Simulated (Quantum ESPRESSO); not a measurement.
# Dielectric function and optical constants of LiBr, part 3 of 3

Aim: the dielectric function of LiBr, and the optical constants that follow from it.

Quantum ESPRESSO 7.5; DFT, PBE, plane waves with norm-conserving potentials (PseudoDojo), scalar-relativistic, independent-particle optical response without local fields and without the non-local commutator.

So far. Step 2 (Ground state): There is a gap, 4.94 eV on this mesh (points off the mesh can give less), so no carriers' term is needed.

### Step 5. Dielectric function

With the density converged, the vertical transitions are summed over the zone.

This step: DFT, PBE, plane waves with norm-conserving potentials (PseudoDojo), scalar-relativistic, independent-particle optical response without local fields and without the non-local commutator (Quantum ESPRESSO 7.5).

The input, epsilon.in:

```
&inputpp
  prefix = 'x'
  outdir = './tmp'
  calculation = 'eps'
/
&energy_grid
  smeartype = 'gauss'
  intersmear = 0.3
  wmin = 0.0
  wmax = 22
  nw = 500
/
```

Run with:

```console
$ mpirun -n 4 epsilon.x -nk 4 -in epsilon.in
```

Output:

```text
[banner, memory and clock lines left out]

     Broadcasting variables...

     IMPORTANT: XC functional enforced from input :
     Exchange-correlation= PBE
                           (   1   4   3   4   0   0   0)
     Any further DFT definition will be discarded

     G-vector sticks info

     Fermi energy [eV] is:  2.01987
     The system is a dielectric...
     metallic system: redefining wmin =     0.000000

     Performing eps calculation...

     xx,yy,zz plasmon frequences [eV] are:    14.956785974   14.956785860   14.956785940
```

It took 1.6 s on 4 MPI ranks of Arm Neoverse V2, shared host; peak memory 0.05 GiB.

Read-outs, printed or worked out from the files:

```
electronic dielectric constant ε∞, mean over x, y and z (by symmetry where fewer were run) : 3.617
main peak of Im epsilon, first axis                                                        : 7.708 eV
```

Some rows of epsi_x.dat:

```text
# energy grid [eV]     epsi_x  epsi_y  epsi_z
#
    0.176352705    0.002065925    0.002065925    0.002065925
    1.234468938    0.015282439    0.015282438    0.015282439
    2.292585170    0.032935625    0.032935623    0.032935624
    3.350701403    0.063775156    0.063775153    0.063775155
    4.408817635    0.148070980    0.148070976    0.148070979
    5.466933868    0.984036735    0.984036731    0.984036734
    6.525050100    4.630547457    4.630547452    4.630547456
    7.583166333    7.790147292    7.790147285    7.790147290
    8.641282565    7.324150497    7.324150490    7.324150495
    9.699398798    5.850003895    5.850003886    5.850003892
   10.757515030    3.500118108    3.500118097    3.500118105
   11.815631263    2.051053354    2.051053342    2.051053350
   12.873747495    1.014838269    1.014838255    1.014838264
   13.931863727    0.640418855    0.640418839    0.640418850
   14.989979960    0.739569135    0.739569117    0.739569130
   16.048096192    0.686098413    0.686098392    0.686098407
   17.106212425    0.684679833    0.684679809    0.684679826
   18.164328657    0.554820522    0.554820494    0.554820514
   19.222444890    0.571454283    0.571454251    0.571454274
   20.280561122    0.332145336    0.332145297    0.332145324
   21.338677355    0.213273299    0.213273252    0.213273285
```

The Im ε, any direction has structure finer than the step of the table below, so its rows give means over 1 eV, whole bins alone (the curve runs from 0 to 22 eV). Peaks (eV: height): 7.0: 5.82, 7.7: 8.06, 8.8: 7.70.

Values under the direct gap are tails of Lorentzian lines. Table of Im ε, any direction by photon energy; means over each step:

```
photon energy (eV)  Im ε, any direction
                 1               0.0123
                 2               0.0276
                 3               0.0520
                 4                0.106
                 5                0.490
                 6                 2.79
                 7                 4.95
                 8                 5.89
                 9                 6.77
                10                 4.68
                11                 3.00
                12                 1.65
                13                0.921
                14                0.715
                15                0.675
                16                0.651
                17                0.632
                18                0.557
                19                0.605
                20                0.379
                21                0.250
```

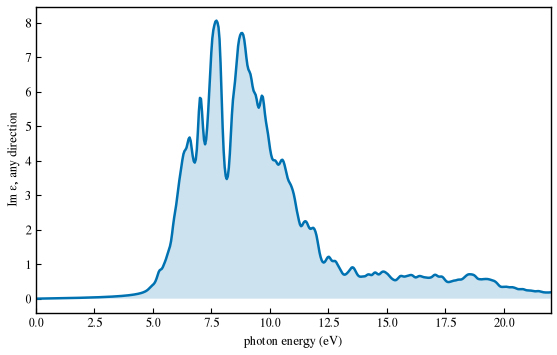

Im ε, any direction, plotted against photon energy.

Re ε, any direction against photon energy:

```csv
photon energy (eV),"Re ε, any direction"
0,3.62
2,3.79
4,4.52
6,7.23
8,0.468
10,-1.68
12,-1.78
14,-0.292
16,0.102
18,0.275
20,0.139
22,0.368
```

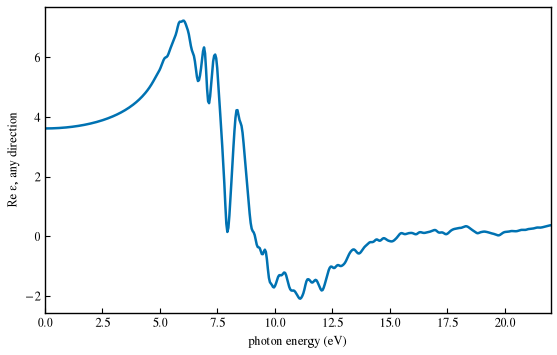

Re ε, any direction against photon energy.

The reflectivity at normal incidence, any direction has structure finer than the step of the table below, so its rows give means over 2 eV, whole bins alone (the curve runs from 0 to 22 eV). Peaks (eV: height): 7.8: 34.8, 11.2: 46.7, 12.2: 54.4, 13.1: 47.8, 13.7: 38.6, 19.8: 19.9.

The reflectivity at normal incidence, any direction by photon energy; means over each step:

```
photon energy (eV)  reflectivity at normal incidence, any direction (%)
                 2                                                 10.4
                 4                                                 13.3
                 6                                                 21.6
                 8                                                 28.3
                10                                                 37.8
                12                                                 45.1
                14                                                 30.5
                16                                                 16.1
                18                                                 12.0
                20                                                 14.6
```

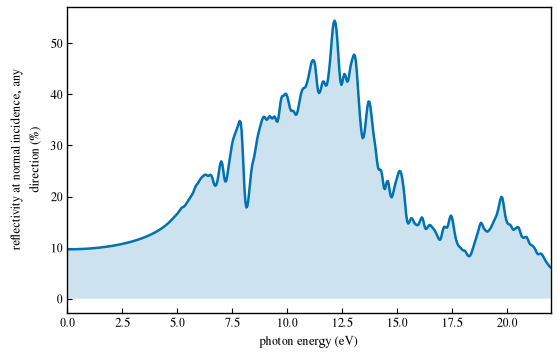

Reflectivity at normal incidence, any direction, plotted against photon energy.

Table of refractive index n and extinction k by photon energy:

| photon energy (eV) | n | k |
| --- | --- | --- |
| 0 | 1.90 | 0 |
| 1 | 1.91 | 0.00317 |
| 2 | 1.95 | 0.00701 |
| 3 | 2.01 | 0.0127 |
| 4 | 2.13 | 0.0239 |
| 5 | 2.37 | 0.0851 |
| 6 | 2.74 | 0.502 |
| 7 | 2.63 | 1.09 |
| 8 | 1.61 | 1.45 |
| 9 | 1.90 | 1.83 |
| 10 | 1.23 | 1.78 |
| 11 | 0.914 | 1.69 |
| 12 | 0.613 | 1.47 |
| 13 | 0.407 | 1.05 |
| 14 | 0.455 | 0.707 |
| 15 | 0.542 | 0.677 |
| 16 | 0.630 | 0.543 |
| 17 | 0.672 | 0.502 |
| 18 | 0.665 | 0.408 |
| 19 | 0.602 | 0.467 |
| 20 | 0.505 | 0.341 |
| 21 | 0.534 | 0.226 |
| 22 | 0.624 | 0.148 |

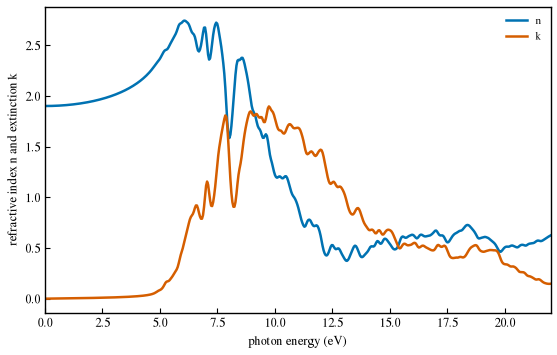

Refractive index n and extinction k, plotted against photon energy.

The loss function −Im 1/ε at q → 0, any direction has structure finer than the step of the table below, so its rows give means over 1 eV, whole bins alone (the curve runs from 0 to 22 eV). Peaks (eV: height): 15.3: 1.87, 17.5: 1.90, 19.8: 2.70.

Values under the direct gap are tails of Lorentzian lines. Table of loss function −Im 1/ε at q → 0, any direction by energy loss; means over each step:

```csv
energy loss (eV),"loss function −Im 1/ε at q → 0, any direction"
1,9.1e-4
2,0.00191
3,0.00315
4,0.00508
5,0.0144
6,0.0486
7,0.0893
8,0.142
9,0.142
10,0.200
11,0.246
12,0.338
13,0.640
14,1.16
15,1.46
16,1.50
17,1.51
18,1.51
19,1.58
20,2.37
21,2.10
```

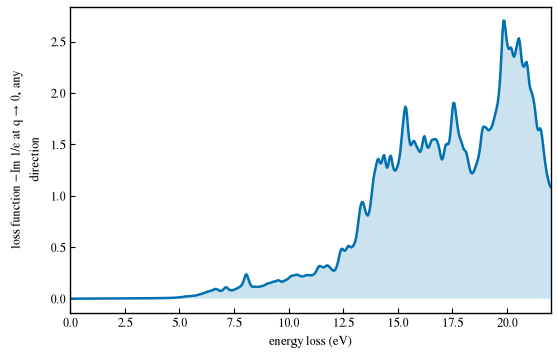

Loss function −Im 1/ε at q → 0, any direction against energy loss.

From ε follow the optical constants at some laser and lamp lines:

| wavelength (nm) | n | k | R (%) | 1/α |
| --- | --- | --- | --- | --- |
| 1064 | 1.92 | 0.004 | 9.9 | 23 µm |
| 633 | 1.94 | 0.007 | 10.3 | 7.4 µm |
| 532 | 1.96 | 0.009 | 10.6 | 4.9 µm |
| 405 | 2.01 | 0.013 | 11.3 | 2.4 µm |
| 365 | 2.05 | 0.016 | 11.8 | 1.8 µm |
| 248 | 2.37 | 0.085 | 16.5 | 232 nm |
| 193 | 2.62 | 0.832 | 24.1 | 18 nm |

Below the direct gap, k and the depth come from the tails of the Lorentzian lines, not from transitions.

Rows near the edge hang on the gap, which this functional as a rule makes too small, and phonon-assisted absorption is left out.

### Step 6. Summary of results

- electronic dielectric constant ε∞, mean over x, y and z (by symmetry where fewer were run) (independent particles): 3.62
- main peak of Im epsilon, first axis: 7.71 eV

**Reading.** At this level (PBE, independent particles) LiBr has ε∞ = 3.62 and n = 1.91 at 1550 nm, and Im ε peaks at 7.7 eV. Distinct maxima of Im ε, read by a parabola through the highest points, lie at 7.03 eV (5.9), 7.71 eV (8.1), 8.80 eV (7.7) and 9.67 eV (5.9). Excitons and phonon-assisted transitions are missing, and so are local fields; PBE gaps are as a rule too small, which pulls the onset down and ε∞ up. epsilon.x leaves out the commutator of the non-local potential, so its intensities are off, as a rule too high. The sum runs over mesh points, so small or evenly spaced maxima can still be ripples of the mesh.

[Machine, clock, banner and «Message from routine» lines are left out of the logs.]

[Logs are printed without paths, hosts, clocks, repeated set-up lines and the standing remarks that a program may print on its own settings, such as how far it seeks lower states.]

[Hosts, paths, dates, database ids (printed as entryN), source tags and the programs' standing remarks are cut or masked in the printed files.]
